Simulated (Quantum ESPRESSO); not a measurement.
# V₂O₃ seen along its three axes

Karelianite (V₂O₃) (space group R3̄c, No. 167), with a = 4.806 Å and c = 14.112 Å. This is the relaxed structure, by PBEsol in Quantum ESPRESSO.

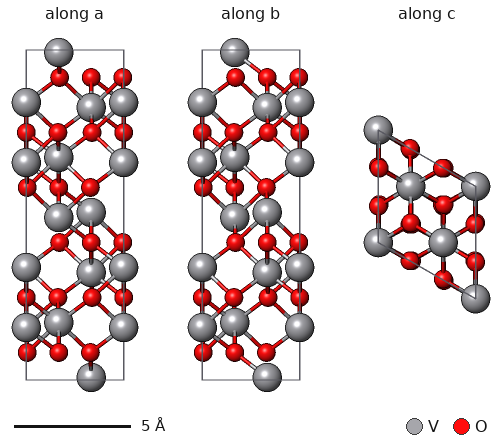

Down c the outline of the cell is a rhombus with angles of 60° and 120°, 4.81 Å on a side. The other two views show the cell's height c = 14.11 Å.

Atoms that lie behind one another merge in such a view: the 46 balls drawn show at 36 places down a, 36 places down b and 24 places down c.

The run (Quantum ESPRESSO's pw.x, cell relaxation, PBEsol, spin-polarised, V2O3, 10 atoms, k-mesh 6×6×6, cutoff 612.3 eV) took 15 min on 4 MPI ranks of Intel Xeon Platinum 8488C (Sapphire Rapids), shared host.

[This study's Quantum ESPRESSO runs used version 7.5.]
